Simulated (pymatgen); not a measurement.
# VO₂F seen with X-rays and with neutrons

VO₂F, monoclinic, space group Cm (No. 8), with a = 10.767 Å, b = 3.188 Å, c = 4.241 Å and β = 110.4° (computed by DFT). The two patterns below are simulations from the same structure, for Cu Kα radiation (1.5418 Å) and neutrons of 2.0775 Å (without magnetic scattering). The axis Q = 4π sin θ/λ doesn’t depend on the wavelength, so lines of the same planes stand at the same place.

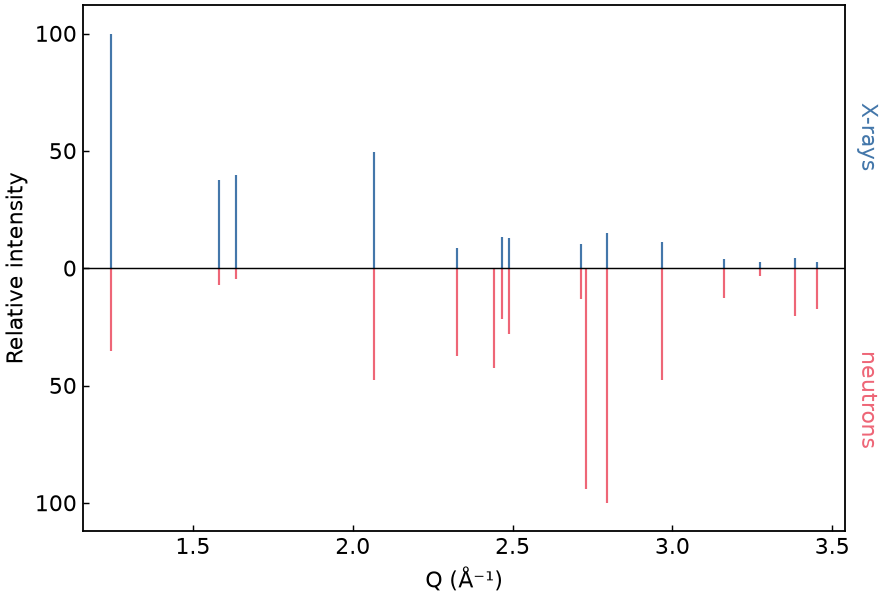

In the range that both cover, (200) (d = 5.047 Å) is the strongest line with X-rays and (311̄) (d = 2.248 Å) with neutrons. (311̄) goes from 15 % with X-rays to 100 % with neutrons. (200) goes from 100 % with X-rays to 35 % with neutrons. X-rays scatter from electrons, so V with 23 of them outweighs O with 8, and the atoms' scattering falls off towards high Q. Neutrons scatter from nuclei, without such a fall-off, and with scattering lengths that have nothing to do with the number of electrons: −0.4 fm for V, 5.7 fm for F and 5.8 fm for O. The negative sign of V means a phase opposite to that of the other nuclei. The X-ray pattern was computed with B factors of 1.2 to 1.6 Å², the neutron pattern with B factors of 1.3 to 1.6 Å². Both patterns are scaled to their strongest line in the range shown; lines under about 0.5 % are missing. The run says nothing on whether this crystal structure is the stable one.

What the underlying runs cost (pymatgen, VO2F), all on 1 thread of Arm Neoverse V1, shared host:

| run | wall time |
| --- | --- |
| X-ray powder pattern | 1.6 s |
| neutron powder pattern | 1.6 s |
